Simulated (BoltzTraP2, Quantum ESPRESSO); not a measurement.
# Carriers in AlP, part 3 of 4

Aim: where do the bands of AlP have their extrema, how heavy are electrons and holes, and what Seebeck coefficient follows?

Quantum ESPRESSO 7.5; DFT LDA, scalar-relativistic, plane waves, GBRV ultrasoft pseudopotentials.

So far, gap on the ground-state mesh (eV): step 2 (a first look on a coarse mesh) 1.43; step 3 (ground state) 1.43.

The database entry behind the starting cell differs from later determinations by our own check (0.1 to 0.3 % short, probably kX units), so it need not match the best structure at ambient conditions.

## 5. Bands along a path

Eigenvalues along a path through the zone show the dispersion between the points of the mesh.

A path through the symmetry points, for the eye.

Input file bands.in:

```
&control
  verbosity = 'high'
   calculation = 'bands'
   prefix = 'x'
   outdir = './tmp'
   pseudo_dir = './pseudo'
/
&system
  nbnd = 12
   ibrav = 0
   nat = 2
   ntyp = 2
   ecutwfc = 40.0
   ecutrho = 240.0
   occupations = 'fixed'
/
&electrons
  diago_full_acc = .true.
  diago_thr_init = 1.0d-9
   conv_thr = 1.0d-12
   mixing_beta = 0.7
   electron_maxstep = 100
/
ATOMIC_SPECIES
 Al     26.9815  Al.upf
 P      30.9738  P.upf
CELL_PARAMETERS angstrom
     0.000000000    2.725500000    2.725500000
     2.725500000    0.000000000    2.725500000
     2.725500000    2.725500000    0.000000000
ATOMIC_POSITIONS crystal
 Al     0.000000000   0.000000000   0.000000000
 P      0.250000000   0.250000000   0.250000000
K_POINTS crystal
 50
   0.000000000  0.000000000  0.000000000 1
  -0.062500000 -0.062500000  0.000000000 1
  -0.125000000 -0.125000000  0.000000000 1
  -0.187500000 -0.187500000  0.000000000 1
  -0.250000000 -0.250000000  0.000000000 1
  -0.312500000 -0.312500000  0.000000000 1
  -0.375000000 -0.375000000  0.000000000 1
  -0.437500000 -0.437500000  0.000000000 1
      [... 42 more points cut here ...]
```

On the command line:

```bash
> OMP_NUM_THREADS=1 mpirun -n 4 pw.x -nk 4 -in bands.in > bands.out
```

The log of the run:

```text
[banner, memory and clock lines left out]
Program PWSCF v.7.5

     Atomic positions and unit cell read from directory:
     ./tmp/x.save/

     Message from routine setup:
     using ibrav=0 with symmetry is DISCOURAGED, use correct ibrav instead

     G-vector sticks info

     bravais-lattice index     =            0
     lattice parameter (alat)  =       7.2838  a.u.
     unit-cell volume          =     273.2531 (a.u.)^3
     number of atoms/cell      =            2
     number of atomic types    =            2
     number of electrons       =         8.00
     number of Kohn-Sham states=           12
     kinetic-energy cutoff     =      40.0000  Ry
     charge density cutoff     =     240.0000  Ry
     Exchange-correlation=  SLA  PZ   NOGX NOGC
                           (   1   1   0   0   0   0   0)

     celldm(1)=   7.283834  celldm(2)=   0.000000  celldm(3)=   0.000000
     celldm(4)=   0.000000  celldm(5)=   0.000000  celldm(6)=   0.000000

     crystal axes: (cart. coord. in units of alat)
               a(1) = (   0.000000   0.707107   0.707107 )
               a(2) = (   0.707107   0.000000   0.707107 )
               a(3) = (   0.707107   0.707107   0.000000 )

     reciprocal axes: (cart. coord. in units 2 pi/alat)
               b(1) = ( -0.707107  0.707107  0.707107 )
               b(2) = (  0.707107 -0.707107  0.707107 )
               b(3) = (  0.707107  0.707107 -0.707107 )

     PseudoPot. # 1 for Al read from file:
     ./pseudo/Al.upf
     Pseudo is Ultrasoft + core correction, Zval =  3.0
     Using radial grid of  893 points,  3 beta functions with:
                l(1) =   0
                l(2) =   1
                l(3) =   2
     Q(r) pseudized with  8 coefficients,  rinner =    0.900   0.900   0.900
                                                       0.900   0.900

     PseudoPot. # 2 for P  read from file:
     ./pseudo/P.upf
     Pseudo is Ultrasoft + core correction, Zval =  5.0
     Using radial grid of  903 points,  6 beta functions with:
                l(1) =   0
                l(2) =   0
                l(3) =   1
                l(4) =   1
                l(5) =   2
                l(6) =   2
     Q(r) pseudized with  8 coefficients,  rinner =    1.300   1.300   1.300
                                                       1.300   1.300

     atomic species   valence    mass     pseudopotential
     Al                3.00    26.98150     Al( 1.00)
     P                 5.00    30.97380     P ( 1.00)

     24 Sym. Ops. (no inversion) found

   Cartesian axes

     site n.     atom                  positions (alat units)
         1        Al     tau(   1) = (   0.0000000   0.0000000   0.0000000  )
         2        P      tau(   2) = (   0.3535534   0.3535534   0.3535534  )

   Crystallographic axes

     site n.     atom                  positions (cryst. coord.)
         1        Al     tau(   1) = (  0.0000000  0.0000000  0.0000000  )
         2        P      tau(   2) = (  0.2500000  0.2500000  0.2500000  )

     number of k points=    50
                       cart. coord. in units 2pi/alat
        k(    1) = (   0.0000000   0.0000000   0.0000000), wk =   0.0400000
        k(    2) = (   0.0000000   0.0000000  -0.0883883), wk =   0.0400000
        k(    3) = (   0.0000000   0.0000000  -0.1767767), wk =   0.0400000
        k(    4) = (  -0.0000000   0.0000000  -0.2651650), wk =   0.0400000
        k(    5) = (   0.0000000   0.0000000  -0.3535534), wk =   0.0400000
        k(    6) = (   0.0000000  -0.0000000  -0.4419417), wk =   0.0400000
        [...]

                       cryst. coord.
        k(    1) = (   0.0000000   0.0000000   0.0000000), wk =   0.0400000
        k(    2) = (  -0.0625000  -0.0625000   0.0000000), wk =   0.0400000
        k(    3) = (  -0.1250000  -0.1250000   0.0000000), wk =   0.0400000
        k(    4) = (  -0.1875000  -0.1875000   0.0000000), wk =   0.0400000
        k(    5) = (  -0.2500000  -0.2500000   0.0000000), wk =   0.0400000
        k(    6) = (  -0.3125000  -0.3125000   0.0000000), wk =   0.0400000
        [...]

     Dense  grid:    17153 G-vectors     FFT dimensions: (  36,  36,  36)

     Smooth grid:     9377 G-vectors     FFT dimensions: (  30,  30,  30)

     Dynamical RAM for                 wfc:       0.21 MB

     Dynamical RAM for     wfc (w. buffer):       0.21 MB

     Dynamical RAM for           str. fact:       0.52 MB

     Dynamical RAM for           local pot:       0.00 MB

     Dynamical RAM for          nlocal pot:       0.48 MB

     Dynamical RAM for                qrad:       2.49 MB

     Dynamical RAM for          rho,v,vnew:       1.85 MB

     Dynamical RAM for           G-vectors:       1.05 MB

     Dynamical RAM for          h,s,v(r/c):       0.03 MB

     Dynamical RAM for          <psi|beta>:       0.00 MB

     Dynamical RAM for                 psi:       0.43 MB

     Dynamical RAM for                hpsi:       0.43 MB

     Dynamical RAM for                spsi:       0.43 MB

     Dynamical RAM for      wfcinit/wfcrot:       0.43 MB

     Dynamical RAM for           addusdens:      12.43 MB

     The potential is recalculated from file :
     ./tmp/x.save/charge-density

     Starting wfcs are    8 randomized atomic wfcs +    4 random wfcs

     Band Structure Calculation
     Davidson diagonalization with overlap

     Computing kpt #:     1  of    13 on this pool

     Computing kpt #:     2  of    13 on this pool

     Computing kpt #:     3  of    13 on this pool

     Computing kpt #:     4  of    13 on this pool

     Computing kpt #:     5  of    13 on this pool

     Computing kpt #:     6  of    13 on this pool

     Computing kpt #:     7  of    13 on this pool

     Computing kpt #:     8  of    13 on this pool

     Computing kpt #:     9  of    13 on this pool

     Computing kpt #:    10  of    13 on this pool

     Computing kpt #:    11  of    13 on this pool

     Computing kpt #:    12  of    13 on this pool

     Computing kpt #:    13  of    13 on this pool

     ethr =  1.00E-09,  avg # of iterations = 58.3

     End of band structure calculation

          k = 0.0000 0.0000 0.0000 (  1211 PWs)   bands (ev):

    -6.6916   4.8770   4.8770   4.8770   7.9882   9.3297   9.3297   9.3297
    13.6773  13.6773  14.7844  16.9762

          k = 0.0000 0.0000-0.0884 (  1191 PWs)   bands (ev):

    -6.6328   4.5147   4.7368   4.7368   8.3696   9.1465   9.5474   9.5474
    13.1600  13.7510  15.0817  17.0960

          k = 0.0000 0.0000-0.1768 (  1179 PWs)   bands (ev):

    -6.4585   3.7340   4.3904   4.3904   8.6966   9.1121  10.1239  10.1239
    12.2317  13.9715  15.8803  17.4519

          k =-0.0000 0.0000-0.2652 (  1170 PWs)   bands (ev):

    -6.1750   2.8402   3.9669   3.9669   8.1453   9.4007  10.9248  10.9248
    11.9226  14.3379  16.9904  18.0245

     [... levels at further points cut ...]
          k = 0.0000 0.0000-0.7071 (  1162 PWs)   bands (ev):

    -4.3012  -0.5182   2.7267   2.7267   6.3113   7.1949  15.7585  15.7585
    16.6878  16.8540  16.8540  17.7010

     XML data file, pseudopotentials, collected wavefunctions
```

It took 4.6 s on 4 MPI ranks of Arm Neoverse V2, shared host; peak memory 0.08 GiB.

The electronic bands at the labelled points (eV, zero at the Fermi or highest occupied level of the dense run; v1 is the highest filled band, c1 the lowest empty one):

```csv
point,v3,v2,v1,c1,c2,c3,c4
Γ,0.00,0.00,0.00,3.11,4.45,4.45,4.45
X,-5.39,-2.15,-2.15,1.43,2.32,10.88,10.88
U,-5.11,-3.50,-1.77,2.29,5.00,8.36,8.60
jump to K,-5.11,-3.50,-1.77,2.29,5.00,8.36,8.60
Γ,0.00,0.00,0.00,3.11,4.45,4.45,4.45
L,-5.63,-0.78,-0.78,2.65,4.72,4.72,8.08
W,-5.00,-3.25,-2.89,4.23,5.83,6.01,6.25
X,-5.39,-2.15,-2.15,1.43,2.32,10.88,10.88
```

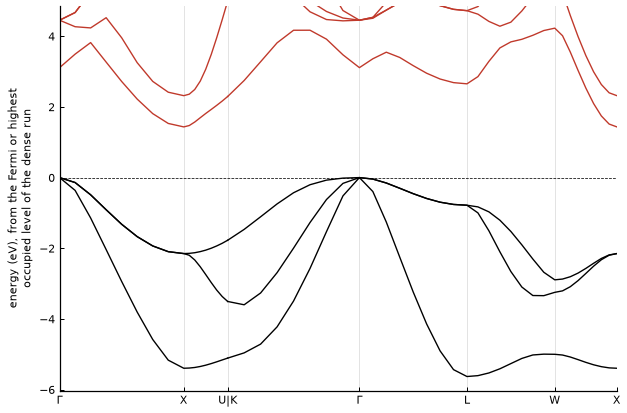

Electronic bands along the path; lines of filled and empty bands in two colours.

On this path the gap is indirect, 1.43 eV, with the valence top at Γ and the conduction bottom at X. The least direct gap is 3.11 eV.

## 6. Curvature at the band edges

Central differences along 13 directions give the curvature at each extremum. Two step lengths are used, which the caption names.

Edit bands.in of step 5 so:

```diff
@@ -34,11 +34,11 @@
 K_POINTS crystal
- 50
-   0.000000000  0.000000000  0.000000000 1
-  -0.062500000 -0.062500000  0.000000000 1
-  -0.125000000 -0.125000000  0.000000000 1
-  -0.187500000 -0.187500000  0.000000000 1
-  -0.250000000 -0.250000000  0.000000000 1
-  -0.312500000 -0.312500000  0.000000000 1
-  -0.375000000 -0.375000000  0.000000000 1
-  -0.437500000 -0.437500000  0.000000000 1
-      [... 42 more points cut here ...]
+ 106
+   0.000000000 -0.500000000 -0.500000000 1
+   0.000000000 -0.482648928 -0.482648928 1
+   0.017351072 -0.500000000 -0.482648928 1
+   0.017351072 -0.482648928 -0.500000000 1
+   0.012269061 -0.487730939 -0.475461879 1
+  -0.012269061 -0.487730939 -0.500000000 1
+   0.012269061 -0.475461879 -0.487730939 1
+  -0.012269061 -0.500000000 -0.487730939 1
+      [... 98 more points cut here ...]
```

The log of the run:

```text
[banner, memory and clock lines left out]
Program PWSCF v.7.5

     Atomic positions and unit cell read from directory:
     ./tmp/x.save/

     Message from routine setup:
     using ibrav=0 with symmetry is DISCOURAGED, use correct ibrav instead

     G-vector sticks info

     bravais-lattice index     =            0
     lattice parameter (alat)  =       7.2838  a.u.
     unit-cell volume          =     273.2531 (a.u.)^3
     number of atoms/cell      =            2
     number of atomic types    =            2
     number of electrons       =         8.00
     number of Kohn-Sham states=           12
     kinetic-energy cutoff     =      40.0000  Ry
     charge density cutoff     =     240.0000  Ry
     Exchange-correlation=  SLA  PZ   NOGX NOGC
                           (   1   1   0   0   0   0   0)

     celldm(1)=   7.283834  celldm(2)=   0.000000  celldm(3)=   0.000000
     celldm(4)=   0.000000  celldm(5)=   0.000000  celldm(6)=   0.000000

     crystal axes: (cart. coord. in units of alat)
               a(1) = (   0.000000   0.707107   0.707107 )
               a(2) = (   0.707107   0.000000   0.707107 )
               a(3) = (   0.707107   0.707107   0.000000 )

     reciprocal axes: (cart. coord. in units 2 pi/alat)
               b(1) = ( -0.707107  0.707107  0.707107 )
               b(2) = (  0.707107 -0.707107  0.707107 )
               b(3) = (  0.707107  0.707107 -0.707107 )

     PseudoPot. # 1 for Al read from file:
     ./pseudo/Al.upf
     Pseudo is Ultrasoft + core correction, Zval =  3.0
     Using radial grid of  893 points,  3 beta functions with:
                l(1) =   0
                l(2) =   1
                l(3) =   2
     Q(r) pseudized with  8 coefficients,  rinner =    0.900   0.900   0.900
                                                       0.900   0.900

     PseudoPot. # 2 for P  read from file:
     ./pseudo/P.upf
     Pseudo is Ultrasoft + core correction, Zval =  5.0
     Using radial grid of  903 points,  6 beta functions with:
                l(1) =   0
                l(2) =   0
                l(3) =   1
                l(4) =   1
                l(5) =   2
                l(6) =   2
     Q(r) pseudized with  8 coefficients,  rinner =    1.300   1.300   1.300
                                                       1.300   1.300

     atomic species   valence    mass     pseudopotential
     Al                3.00    26.98150     Al( 1.00)
     P                 5.00    30.97380     P ( 1.00)

     24 Sym. Ops. (no inversion) found

   Cartesian axes

     site n.     atom                  positions (alat units)
         1        Al     tau(   1) = (   0.0000000   0.0000000   0.0000000  )
         2        P      tau(   2) = (   0.3535534   0.3535534   0.3535534  )

   Crystallographic axes

     site n.     atom                  positions (cryst. coord.)
         1        Al     tau(   1) = (  0.0000000  0.0000000  0.0000000  )
         2        P      tau(   2) = (  0.2500000  0.2500000  0.2500000  )

     number of k points=   106
                       cart. coord. in units 2pi/alat
        k(    1) = (  -0.7071068   0.0000000   0.0000000), wk =   0.0188679
        k(    2) = (  -0.6825687  -0.0000000   0.0000000), wk =   0.0188679
        k(    3) = (  -0.7071068   0.0245381  -0.0000000), wk =   0.0188679
        k(    4) = (  -0.7071068  -0.0000000   0.0245381), wk =   0.0188679
        k(    5) = (  -0.6897557   0.0173511   0.0000000), wk =   0.0188679
        k(    6) = (  -0.6897557  -0.0173511   0.0000000), wk =   0.0188679
        [...]

                       cryst. coord.
        k(    1) = (   0.0000000  -0.5000000  -0.5000000), wk =   0.0188679
        k(    2) = (   0.0000000  -0.4826489  -0.4826489), wk =   0.0188679
        k(    3) = (   0.0173511  -0.5000000  -0.4826489), wk =   0.0188679
        k(    4) = (   0.0173511  -0.4826489  -0.5000000), wk =   0.0188679
        k(    5) = (   0.0122691  -0.4877309  -0.4754619), wk =   0.0188679
        k(    6) = (  -0.0122691  -0.4877309  -0.5000000), wk =   0.0188679
        [...]

     Dense  grid:    17153 G-vectors     FFT dimensions: (  36,  36,  36)

     Smooth grid:     9377 G-vectors     FFT dimensions: (  30,  30,  30)

     Dynamical RAM for                 wfc:       0.21 MB

     Dynamical RAM for     wfc (w. buffer):       0.21 MB

     Dynamical RAM for           str. fact:       0.52 MB

     Dynamical RAM for           local pot:       0.00 MB

     Dynamical RAM for          nlocal pot:       0.48 MB

     Dynamical RAM for                qrad:       2.49 MB

     Dynamical RAM for          rho,v,vnew:       1.85 MB

     Dynamical RAM for           G-vectors:       1.05 MB

     Dynamical RAM for          h,s,v(r/c):       0.03 MB

     Dynamical RAM for          <psi|beta>:       0.00 MB

     Dynamical RAM for                 psi:       0.43 MB

     Dynamical RAM for                hpsi:       0.43 MB

     Dynamical RAM for                spsi:       0.43 MB

     Dynamical RAM for      wfcinit/wfcrot:       0.43 MB

     Dynamical RAM for           addusdens:      12.43 MB

     The potential is recalculated from file :
     ./tmp/x.save/charge-density

     Starting wfcs are    8 randomized atomic wfcs +    4 random wfcs

     Band Structure Calculation
     Davidson diagonalization with overlap

     Computing kpt #:     1  of    27 on this pool

     Computing kpt #:     2  of    27 on this pool

     Computing kpt #:     3  of    27 on this pool

     Computing kpt #:     4  of    27 on this pool

     Computing kpt #:     5  of    27 on this pool

     Computing kpt #:     6  of    27 on this pool

     Computing kpt #:     7  of    27 on this pool

     Computing kpt #:     8  of    27 on this pool

     Computing kpt #:     9  of    27 on this pool

     Computing kpt #:    10  of    27 on this pool

     Computing kpt #:    11  of    27 on this pool

     Computing kpt #:    12  of    27 on this pool

     Computing kpt #:    13  of    27 on this pool

     Computing kpt #:    14  of    27 on this pool

     Computing kpt #:    15  of    27 on this pool

     Computing kpt #:    16  of    27 on this pool

[...]
Computing kpt #:    20  of    27 on this pool

     Computing kpt #:    21  of    27 on this pool

     Computing kpt #:    22  of    27 on this pool

     Computing kpt #:    23  of    27 on this pool

     Computing kpt #:    24  of    27 on this pool

     Computing kpt #:    25  of    27 on this pool

     Computing kpt #:    26  of    27 on this pool

     Computing kpt #:    27  of    27 on this pool

     ethr =  1.00E-09,  avg # of iterations = 64.2

     End of band structure calculation

          k =-0.7071 0.0000 0.0000 (  1162 PWs)   bands (ev):

    -4.3012  -0.5182   2.7267   2.7267   6.3113   7.1949  15.7585  15.7585
    16.6878  16.8540  16.8540  17.7010

          k =-0.6826-0.0000 0.0000 (  1162 PWs)   bands (ev):

    -4.3149  -0.4996   2.7310   2.7310   6.3190   7.2024  15.6658  15.6658
    16.6461  16.9490  16.9490  17.6390

          k =-0.7071 0.0245-0.0000 (  1162 PWs)   bands (ev):

    -4.3006  -0.5146   2.7123   2.7150   6.3364   7.2202  15.6769  15.7446
    16.4303  16.8266  17.0868  17.7759

          k =-0.7071-0.0000 0.0245 (  1162 PWs)   bands (ev):

    -4.3006  -0.5146   2.7123   2.7150   6.3364   7.2202  15.6769  15.7446
    16.4303  16.8266  17.0868  17.7759

     [... levels at further points cut ...]
          k = 0.0106-0.0106-0.0106 (  1209 PWs)   bands (ev):

    -6.6890   4.8516   4.8745   4.8745   8.0068   9.3312   9.3346   9.3346
    13.6659  13.6659  14.7975  16.9623

     XML data file, pseudopotentials, collected wavefunctions
```

Wall time 7.8 s (4 MPI ranks); peak memory 0.08 GiB.

This step gave:

```yaml
gap: 1.434 eV
least_direct_gap_at_the_extrema: 3.111 eV
```

Principal masses from central differences at 0.008 and 0.03 1/Å; none where several bands meet, where no mass tensor could be fitted or where the gap at the point is too small for a parabola; 0.04 and 0.08 1/Å away from Γ, where the plane-wave count jumps with k. Band extrema:

```
      band  point  k1    k2    k3  valleys in the zone  degeneracy  E - E_VBM (eV)  direct gap there (eV)  m1 (m_e)  m2 (m_e)  m3 (m_e)  DOS mass of one valley (m_e)  conductivity mass (m_e)  non-parabolicity (1/eV)
conduction      X   0  -0.5  -0.5                    3           1           1.434                  3.584     0.246     0.246     0.783                         0.362                    0.319                        -
   valence      Γ   0     0     0                    1           3               0                  3.111         -         -         -                             -                        -                        -
```

Cartesian directions of the cell. Directional masses, by row:

```csv
band,point,branch from the edge,offset from the edge (eV),m along 100 (m_e),m along 010 (m_e),m along 001 (m_e),m along 110 (m_e),m along 101 (m_e),m along 011 (m_e),m along 111 (m_e)
conduction,X,1,0,0.795,0.243,0.243,0.372,0.372,0.249,0.32
valence,Γ,1,0,0.533,0.533,0.533,6.42,6.42,6.42,1.37
valence,Γ,2,0,0.533,0.533,0.533,0.533,0.533,0.533,1.37
valence,Γ,3,0,0.193,0.193,0.193,0.145,0.145,0.145,0.134
```

Band alignment, in eV, zero at the valence-band maximum:

```csv
,energy (eV)
conduction X,1.43
valence Γ,0.00
valence Γ,0.00
valence Γ,0.00
```

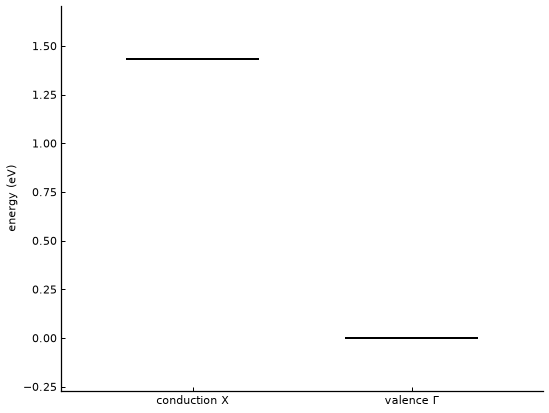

Band alignment.

The refined gap is 1.434 eV, within a few meV of the value on the ground-state mesh. The valence top is threefold here, which spin–orbit coupling would split.

(Continued in part 4 of 4.)

[Launcher and loader lines and one remark on files are left out of these logs.]

[Logs are printed without paths, hosts, clocks, repeated set-up lines and the standing remarks that a program may print on its own settings, such as how far it seeks lower states.]

[Hosts, paths, dates, database ids (printed as entryN), source tags and the programs' standing remarks are cut or masked in the printed files.]
